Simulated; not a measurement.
# The band structure of RbScS₂

RbScS₂ in the trigonal space group R3̄m, with a = 3.830 Å and c = 22.656 Å. The plot shows bands taken from an LDA calculation by the program (a plane-wave cutoff of 420 eV and 8 × 8 × 8 k-points). Dots are the computed points. Zero is the top of the valence band.

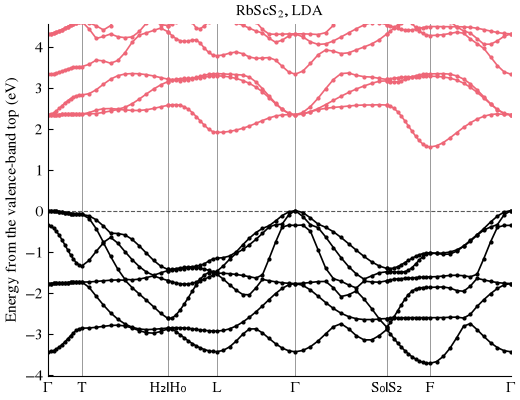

On the lines shown, the highest filled state is at Γ, the lowest empty one at F. The gap between them is 1.55 eV and indirect; the smallest vertical gap is 2.33 eV, at Γ. The uppermost set of filled bands, six in number, spans 3.7 eV on these lines. LDA as a rule gives too small a gap, so the measured one is probably larger.

| point | highest filled (eV) | lowest empty (eV) | difference (eV) |
| --- | --- | --- | --- |
| Γ | 0.00 | 2.33 | 2.33 |
| T | −0.09 | 2.35 | 2.45 |
| H₂ | −1.44 | 2.57 | 4.00 |
| H₀ | −1.44 | 2.57 | 4.00 |
| L | −1.16 | 1.91 | 3.07 |
| S₀ | −1.41 | 2.57 | 3.98 |
| S₂ | −1.41 | 2.57 | 3.98 |
| F | −1.03 | 1.55 | 2.58 |

The run (SCF, bands and DOS, LDA, RbScS2, 4 atoms, k-mesh 8×8×8, cutoff 420 eV, dense mesh 14×14×14) took 8.6 s on 4 threads of Arm Neoverse V2, shared host.
